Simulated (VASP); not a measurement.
# CoSi: structure and properties in VASP, part 2 of 6

Wanted: the relaxed cell of CoSi and its properties. The start is a cell from a database of measured crystal structures.

VASP 6.6.1; r2SCAN, spin-polarised from a ferromagnetic start; plane waves and PAW (Co, Si).

Still holding for the runs below: The k-mesh is coarse for a metal.

So far. Step 2 (Full relaxation (r2SCAN)): It ends with a largest force of 0.008 eV/Å and a pressure of -0.03 GPa. The volume lies -3.7 % from that of the database's start, which holds the thermal and zero-point expansion of its experiment.

The database entry behind the starting cell differs from later determinations by our own check (0.1 to 0.3 % short, probably kX units), so it need not match the best structure at ambient conditions.

## Step 3: Second relaxation

The basis stayed that of the start cell while the cell moved. A rerun from the cell reached resets it; the error of the finite cutoff stays.

Contents of INCAR:

```
SYSTEM = CoSi
PREC = Accurate
ENCUT = 400
EDIFF = 1E-06
NELM = 100
ISMEAR = 0
SIGMA = 0.05
LREAL = .FALSE.
ALGO = Normal
METAGGA = R2SCAN
LASPH = .TRUE.
NBANDS = 43
ISPIN = 2
MAGMOM = 2 2 2 2 0 0 0 0
LMAXMIX = 4
LORBIT = 11
LWAVE = .FALSE.
LCHARG = .FALSE.
KPAR = 4
IBRION = 2
NSW = 60
ISIF = 3
EDIFFG = -0.01
```

Contents of POSCAR:

```
CoSi
1.0
    4.3819223928      0.0000000000      0.0000000000
    0.0000000000      4.3819223928      0.0000000000
    0.0000000000      0.0000000000      4.3819223928
Co Si
4 4
Direct
    0.1457834734      0.1457834734      0.1457834734
    0.3542165266      0.8542165266      0.6457834734
    0.6457834734      0.3542165266      0.8542165266
    0.8542165266      0.6457834734      0.3542165266
    0.8436127165      0.8436127165      0.8436127165
    0.6563872835      0.1563872835      0.3436127165
    0.3436127165      0.6563872835      0.1563872835
    0.1563872835      0.3436127165      0.6563872835
```

Contents of KPOINTS:

```
Automatic mesh
0
Gamma
5 5 5
0 0 0
```

Potentials, in the order of the species: Co and Si (PBE family, release 64).

On the command line:

```console
> mpirun -np 4 vasp_std
```

The log of the run:

```text
[banner, memory and clock lines left out]
running    4 mpi-ranks, on    1 nodes
 distrk:  each k-point on    1 cores,    4 groups
 distr:  one band on    1 cores,    1 groups

 POSCAR found type information on POSCAR CoSi
 POSCAR found :  2 types and       8 ions
 [... a notice as in an earlier step ...]

 LDA part: xc-table for (None), standard interpolation
 POSCAR, INCAR and KPOINTS ok, starting setup
 FFT: planning ... GRIDC
 FFT: planning ... GRID_SOFT
 FFT: planning ... GRID
 WAVECAR not read
 entering main loop
       N       E                     dE             d eps       ncg     rms          rms(c)
DAV:   1     0.283821644959E+03    0.28382E+03   -0.18272E+04  1892   0.118E+03
DAV:   2    -0.752251398261E+02   -0.35905E+03   -0.33288E+03  1898   0.297E+02
DAV:   3    -0.102407498933E+03   -0.27182E+02   -0.25566E+02  2088   0.969E+01
DAV:   4    -0.103214646293E+03   -0.80715E+00   -0.80072E+00  2253   0.162E+01
DAV:   5    -0.103243386125E+03   -0.28740E-01   -0.28724E-01  2469   0.275E+00    0.337E+01
DAV:   6    -0.104237581638E+03   -0.99420E+00   -0.79658E+01  2181   0.130E+02    0.312E+01
DAV:   7    -0.914989629767E+02    0.12739E+02   -0.32989E+01  2178   0.861E+01    0.878E+00
DAV:   8    -0.920038239766E+02   -0.50486E+00   -0.28860E+00  2530   0.102E+01    0.487E+00
DAV:   9    -0.919589456594E+02    0.44878E-01   -0.28616E-01  2522   0.636E+00    0.208E+00
DAV:  10    -0.919598487054E+02   -0.90305E-03   -0.66532E-02  2543   0.233E+00    0.694E-01
DAV:  11    -0.919600571293E+02   -0.20842E-03   -0.58959E-03  2862   0.103E+00    0.306E-01
DAV:  12    -0.919607721365E+02   -0.71501E-03   -0.14056E-03  2674   0.452E-01    0.150E-01
DAV:  13    -0.919608079063E+02   -0.35770E-04   -0.26243E-04  2514   0.141E-01    0.624E-02
DAV:  14    -0.919608443508E+02   -0.36445E-04   -0.70806E-05  2220   0.945E-02    0.267E-02
DAV:  15    -0.919608539922E+02   -0.96414E-05   -0.75217E-06  2189   0.222E-02    0.848E-03
DAV:  16    -0.919608556035E+02   -0.16113E-05   -0.10143E-06  1126   0.886E-03    0.262E-03
DAV:  17    -0.919608557001E+02   -0.96547E-07   -0.31041E-07  1090   0.374E-03
   1 F= -.91960856E+02 E0= -.91960421E+02  d E =-.919609E+02  mag=    -0.0001
 curvature:   0.00 expect dE= 0.000E+00 dE for cont linesearch  0.000E+00
 trial: gam= 0.00000 g(F)=  0.138E-04 g(S)=  0.256E-04 ort = 0.000E+00 (trialstep = 0.100E+01)
 search vector abs. value=  0.393E-04
 reached required accuracy - stopping structural energy minimisation
```

It took 77 s on 4 MPI ranks of Intel Xeon Platinum 8375C at 2.90GHz (Ice Lake), shared host; peak memory 0.86 GiB; 5 min of CPU time.

Parts of OUTCAR (step 3):

```text
  LATTYP: Found a simple cubic cell.
 ALAT       =     4.3819223928

 Found     11 irreducible k-points:

   ENCUT  =  400.0 eV  29.40 Ry    5.42 a.u.   7.15  7.15  7.15*2*pi/ulx,y,z

   NELECT =      52.0000    total number of electrons

 E-fermi :  12.5544

 spin component 1
 k-point     1 :       0.0000    0.0000    0.0000
  band No.  band energies     occupation
    ...
     23      11.6661      1.00000
     24      11.6661      1.00000
     25      12.5417      0.63982
     26      12.5417      0.63982
     27      12.5417      0.63982
     28      15.4083      0.00000
     29      15.4083      0.00000
     30      15.4083      0.00000
     31      15.6885      0.00000
     32      15.6885      0.00000
    ...

 k-point     2 :       0.2000    0.0000    0.0000
  band No.  band energies     occupation
    ...
     22      11.5933      1.00000
     23      11.6823      1.00000
     24      11.7928      1.00000
     25      12.2413      1.00000
     26      12.4210      0.99992
     27      13.1475      0.00000
     28      14.6007      0.00000
     29      14.6233      0.00000
     30      14.8643      0.00000
     31      15.2013      0.00000
    ...

 k-point     3 :       0.4000    0.0000    0.0000
  band No.  band energies     occupation
    ...
     22      11.4493      1.00000
     23      11.7614      1.00000
     24      11.8345      1.00000
     25      12.0497      1.00000
     26      12.1330      1.00000
     27      13.5169      0.00000
     28      13.8663      0.00000
     29      14.2637      0.00000
     30      14.3528      0.00000
     31      16.4682      0.00000
    ...

 k-point     4 :       0.2000    0.2000    0.0000
  band No.  band energies     occupation
    ...
     22      11.4242      1.00000
     23      11.6235      1.00000
     24      11.8120      1.00000
     25      12.1011      1.00000
     26      12.4362      0.99959
     27      13.2556      0.00000
     28      14.4909      0.00000
     29      14.6199      0.00000
     30      14.8641      0.00000
     31      15.2672      0.00000
    ...

  Total       -0.0375899     -0.0375899     -0.0375899      0.0000000     -0.0000000      0.0000000
  in kB       -0.7157935     -0.7157935     -0.7157935      0.0000000     -0.0000000      0.0000000
  external PRESSURE =      -0.7157935 kB  Pullay stress =       0.0000000 kB

  energy-cutoff  :      400.00
  volume of cell :       84.14
      direct lattice vectors                 reciprocal lattice vectors
     4.381922393  0.000000000  0.000000000     0.228210340  0.000000000  0.000000000
     0.000000000  4.381922393  0.000000000     0.000000000  0.228210340  0.000000000
     0.000000000  0.000000000  4.381922393     0.000000000  0.000000000  0.228210340

 POSITION                                       TOTAL-FORCE (eV/Angst)
 -----------------------------------------------------------------------------------
      0.63881      0.63881      0.63881         0.000248      0.000248      0.000248
      1.55215      3.74311      2.82977        -0.000248     -0.000248      0.000248
      2.82977      1.55215      3.74311         0.000248     -0.000248     -0.000248
      3.74311      2.82977      1.55215        -0.000248      0.000248     -0.000248
      3.69665      3.69665      3.69665         0.004872      0.004872      0.004872
      2.87624      0.68528      1.50568        -0.004872     -0.004872      0.004872
      1.50568      2.87624      0.68528         0.004872     -0.004872     -0.004872
      0.68528      1.50568      2.87624        -0.004872      0.004872     -0.004872
 -----------------------------------------------------------------------------------
    total drift:                                0.000000      0.000000      0.000000

  FREE ENERGIE OF THE ION-ELECTRON SYSTEM (eV)
  ---------------------------------------------------
  free  energy   TOTEN  =       -91.9608557001 eV

  energy  without entropy=      -91.9599865169  energy(sigma->0) =      -91.96042111

 total charge
# of ion       s       p       d       tot
------------------------------------------
    1        0.470   0.686   7.595   8.750
    2        0.470   0.686   7.595   8.750
    3        0.470   0.686   7.595   8.750
    4        0.470   0.686   7.595   8.750
    5        0.711   0.913   0.000   1.624
    6        0.711   0.913   0.000   1.624
    7        0.711   0.913   0.000   1.624
    8        0.711   0.913   0.000   1.624
--------------------------------------------------
tot          4.723   6.397  30.378  41.498

 magnetization (x)
# of ion       s       p       d       tot
------------------------------------------
    1        0.000   0.000  -0.000   0.000
    2        0.000   0.000  -0.000   0.000
    3        0.000   0.000  -0.000   0.000
    4        0.000   0.000  -0.000   0.000
    5        0.000   0.000   0.000   0.000
    6        0.000   0.000   0.000   0.000
    7        0.000   0.000   0.000   0.000
    8        0.000   0.000   0.000   0.000
--------------------------------------------------
tot          0.000   0.000  -0.000   0.000

[... 6 parts as in an earlier step ...]

[... 10 further parts left out ...]
```

Little changed from the start: no atom moved by 0.005 Å and no cell edge by 0.1 %.

This step gave:

* free energy (TOTEN): -91.9609 eV
* energy at zero smearing: -91.9604 eV
* pressure: -0.07158 GPa
* SCF cycles over all ionic steps: 17

It ends with a largest force of 0.008 eV/Å and a pressure of -0.07 GPa. The volume moved by under 0.01 %: the run met its threshold at the first step.

## Step 4: Density, ELF and potential (r2SCAN)

A single point on the relaxed cell gives a clean self-consistent state, with density, ELF and potential written out.

Edit INCAR of step 3 so:

```diff
@@ -17,7 +17,5 @@
 LWAVE = .FALSE.
-LCHARG = .FALSE.
-KPAR = 4
-IBRION = 2
-NSW = 60
-ISIF = 3
-EDIFFG = -0.01
+LCHARG = .TRUE.
+ISIF = 2
+LELF = .TRUE.
+LVHAR = .TRUE.
```

POSCAR is that of step 3.

KPOINTS is that of step 3.

On the command line:

```console
> mpirun -np 4 vasp_std
```

The log of the run:

```text
[banner, memory and clock lines left out]
running    4 mpi-ranks, on    1 nodes
 distrk:  each k-point on    4 cores,    1 groups
 distr:  one band on    1 cores,    4 groups

 POSCAR found type information on POSCAR CoSi
 POSCAR found :  2 types and       8 ions
 [... a notice as in an earlier step ...]

 LDA part: xc-table for (None), standard interpolation
|                                                                             |
|           W    W    AA    RRRRR   N    N  II  N    N   GGGG   !!!           |
|           W    W   A  A   R    R  NN   N  II  NN   N  G    G  !!!           |
|           W    W  A    A  R    R  N N  N  II  N N  N  G       !!!           |
|           W WW W  AAAAAA  RRRRR   N  N N  II  N  N N  G  GGG   !            |
|           WW  WW  A    A  R   R   N   NN  II  N   NN  G    G                |
|           W    W  A    A  R    R  N    N  II  N    N   GGGG   !!!           |
|                                                                             |
|     The number of bands has been changed from the values supplied in        |
|     The orbitals not found in the WAVECAR file will be initialized with     |
|     random numbers, which is usually adequate. For correlated               |
|     calculations, however, you should redo the groundstate calculation.     |
|     I found NBANDS = 43. Now, NBANDS = 44.                                  |
|                                                                             |

 POSCAR, INCAR and KPOINTS ok, starting setup
 FFT: planning ... GRIDC
 FFT: planning ... GRID_SOFT
 FFT: planning ... GRID
 WAVECAR not read
 entering main loop
       N       E                     dE             d eps       ncg     rms          rms(c)
DAV:   1     0.287891814553E+03    0.28789E+03   -0.18224E+04  1936   0.115E+03
DAV:   2    -0.743815200553E+02   -0.36227E+03   -0.33449E+03  1948   0.292E+02
DAV:   3    -0.102436783201E+03   -0.28055E+02   -0.26276E+02  2152   0.965E+01
DAV:   4    -0.103215924818E+03   -0.77914E+00   -0.77407E+00  2284   0.157E+01
DAV:   5    -0.103243606009E+03   -0.27681E-01   -0.27675E-01  2552   0.262E+00    0.337E+01
DAV:   6    -0.104269249978E+03   -0.10256E+01   -0.75528E+01  2240   0.127E+02    0.312E+01
DAV:   7    -0.915138218599E+02    0.12755E+02   -0.31790E+01  2228   0.841E+01    0.873E+00
DAV:   8    -0.920017143449E+02   -0.48789E+00   -0.26621E+00  2620   0.978E+00    0.484E+00
DAV:   9    -0.919590966695E+02    0.42618E-01   -0.26671E-01  2580   0.609E+00    0.208E+00
DAV:  10    -0.919597264097E+02   -0.62974E-03   -0.63855E-02  2620   0.224E+00    0.684E-01
DAV:  11    -0.919600200509E+02   -0.29364E-03   -0.58596E-03  2916   0.102E+00    0.300E-01
DAV:  12    -0.919607728501E+02   -0.75280E-03   -0.14052E-03  2776   0.454E-01    0.150E-01
DAV:  13    -0.919608085911E+02   -0.35741E-04   -0.24823E-04  2532   0.132E-01    0.618E-02
DAV:  14    -0.919608443853E+02   -0.35794E-04   -0.66852E-05  2292   0.905E-02    0.264E-02
DAV:  15    -0.919608538946E+02   -0.95094E-05   -0.73787E-06  2236   0.217E-02    0.865E-03
DAV:  16    -0.919608555925E+02   -0.16978E-05   -0.10096E-06  1160   0.860E-03    0.267E-03
DAV:  17    -0.919608556905E+02   -0.98052E-07   -0.29723E-07  1088   0.366E-03
   1 F= -.91960856E+02 E0= -.91960421E+02  d E =-.869186E-03  mag=    -0.0001
```

Run time: 88 s. Hardware: 4 MPI ranks; peak memory 0.55 GiB.

Parts of OUTCAR (step 4):

```text
 Found     11 irreducible k-points:

   k-points           NKPTS =     11   k-points in BZ     NKDIM =     11   number of bands    NBANDS=     44

   NELECT =      52.0000    total number of electrons

 E-fermi :  12.5544

 spin component 1
 k-point     1 :       0.0000    0.0000    0.0000
  band No.  band energies     occupation
    ...
     23      11.6661      1.00000
     24      11.6661      1.00000
     25      12.5417      0.63971
     26      12.5417      0.63971
     27      12.5417      0.63971
     28      15.4083      0.00000
     29      15.4083      0.00000
     30      15.4083      0.00000
     31      15.6885      0.00000
     32      15.6885      0.00000
    ...

 k-point     5 :       0.4000    0.2000    0.0000
  band No.  band energies     occupation
    ...
     22      11.2701      1.00000
     23      11.6100      1.00000
     24      11.7298      1.00000
     25      11.9989      1.00000
     26      12.2019      1.00000
     27      13.7323      0.00000
     28      14.2242      0.00000
     29      14.4104      0.00000
     30      14.9199      0.00000
     31      15.5228      0.00000
    ...

 k-point     6 :      -0.2000    0.4000    0.0000
  band No.  band energies     occupation
    ...
     22      11.2673      1.00000
     23      11.6457      1.00000
     24      11.7682      1.00000
     25      12.0202      1.00000
     26      12.2709      1.00000
     27      13.4232      0.00000
     28      13.8500      0.00000
     29      14.7350      0.00000
     30      15.0649      0.00000
     31      15.6153      0.00000
    ...

 spin component 2
 k-point     1 :       0.0000    0.0000    0.0000
  band No.  band energies     occupation
    ...
     23      11.6661      1.00000
     24      11.6661      1.00000
     25      12.5417      0.64036
     26      12.5417      0.64036
     27      12.5417      0.64036
     28      15.4083      0.00000
     29      15.4083      0.00000
     30      15.4083      0.00000
     31      15.6884      0.00000
     32      15.6884      0.00000
    ...

  Total       -0.0370911     -0.0370911     -0.0370911     -0.0000000      0.0000000      0.0000000
  in kB       -0.7062945     -0.7062945     -0.7062945     -0.0000000      0.0000000      0.0000000
  external PRESSURE =      -0.7062945 kB  Pullay stress =       0.0000000 kB

 POSITION                                       TOTAL-FORCE (eV/Angst)
 -----------------------------------------------------------------------------------
      0.63881      0.63881      0.63881         0.000240      0.000240      0.000240
      1.55215      3.74311      2.82977        -0.000240     -0.000240      0.000240
      2.82977      1.55215      3.74311         0.000240     -0.000240     -0.000240
      3.74311      2.82977      1.55215        -0.000240      0.000240     -0.000240
      3.69665      3.69665      3.69665         0.004871      0.004871      0.004871
      2.87624      0.68528      1.50568        -0.004871     -0.004871      0.004871
      1.50568      2.87624      0.68528         0.004871     -0.004871     -0.004871
      0.68528      1.50568      2.87624        -0.004871      0.004871     -0.004871
 -----------------------------------------------------------------------------------
    total drift:                                0.000000      0.000000      0.000000

  FREE ENERGIE OF THE ION-ELECTRON SYSTEM (eV)
  ---------------------------------------------------
  free  energy   TOTEN  =       -91.9608556905 eV

  energy  without entropy=      -91.9599865044  energy(sigma->0) =      -91.96042110

 magnetization (x)
# of ion       s       p       d       tot
------------------------------------------
    1        0.000   0.000  -0.000  -0.000
    2        0.000   0.000  -0.000  -0.000
    3        0.000   0.000  -0.000  -0.000
    4        0.000   0.000  -0.000  -0.000
    5        0.000   0.000   0.000   0.000
    6        0.000   0.000   0.000   0.000
    7        0.000   0.000   0.000   0.000
    8        0.000   0.000   0.000   0.000
--------------------------------------------------
tot          0.000   0.000  -0.000  -0.000

[... 17 parts as in an earlier step ...]

[... 1 further part left out ...]
```

With spin, VASP writes an ELF for each channel.

Numbers from this step:

```yaml
electronic_steps: 17
bands: 44
pressure: -0.07063 GPa
```

Valence electrons inside each PAW sphere by angular momentum. Sphere charges, by row:

```tsv
atom	s (e)	p (e)	d (e)	tot (e)
Co1	0.47	0.686	7.595	8.75
Co2	0.47	0.686	7.595	8.75
Co3	0.47	0.686	7.595	8.75
Co4	0.47	0.686	7.595	8.75
Si5	0.711	0.913	0	1.624
Si6	0.711	0.913	0	1.624
Si7	0.711	0.913	0	1.624
Si8	0.711	0.913	0	1.624
```

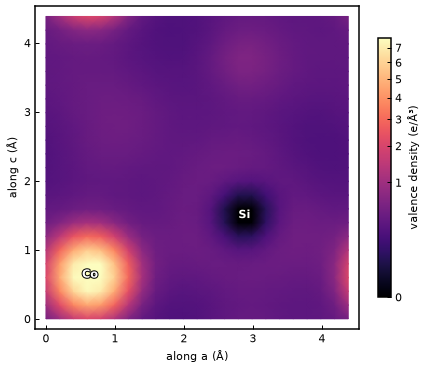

Valence density in the ac plane at fractional y = 0.146, with atoms of Co and Si within 0.2 Å of it. It is the smooth field of the valence electrons, not physical close to the nuclei. The colour scale is stretched toward low values.

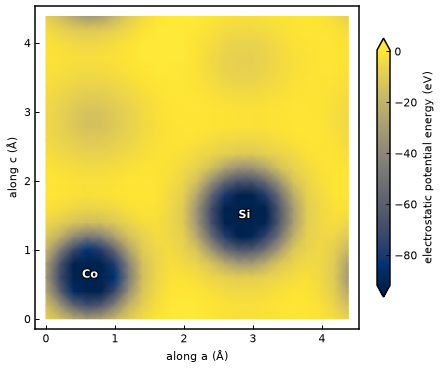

Electrostatic potential energy in the ac plane at fractional y = 0.146, with atoms of Co and Si within 0.2 Å of it. With pseudopotentials it is smooth inside the atoms' cores, unlike the true potential.

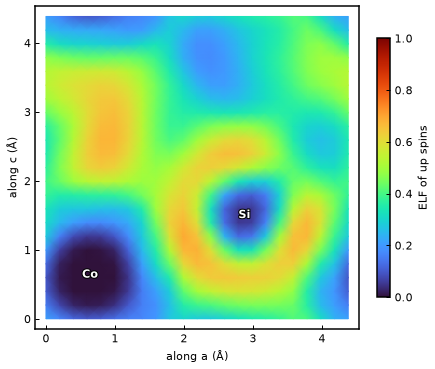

ELF of up spins in the ac plane at fractional y = 0.146, with atoms of Co and Si within 0.2 Å of it. It is the smooth field of the valence electrons, not physical close to the nuclei.

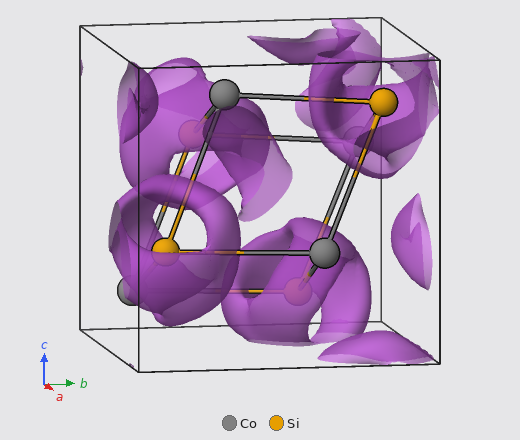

Surface of ELF of up spins = 0.61.

In this run the pressure is -0.07 GPa, small enough to go on.

(Part 2 of 6 ends here.)

[Lines on the potential files, build, host, timing and source positions are cut from VASP's logs without a mark.]

[Logs are printed without paths, hosts, clocks, repeated set-up lines and the standing remarks that a program may print on its own settings, such as how far it seeks lower states.]

[Hosts, paths, dates, database ids (printed as entryN), source tags and the programs' standing remarks are cut or masked in the printed files.]

[A measured line is paired with the nearest computed mode of its activity, which favours agreement.]

[In band tables of VASP the shares of atoms and orbitals are scaled to a sum of 1 inside the atoms' spheres.]
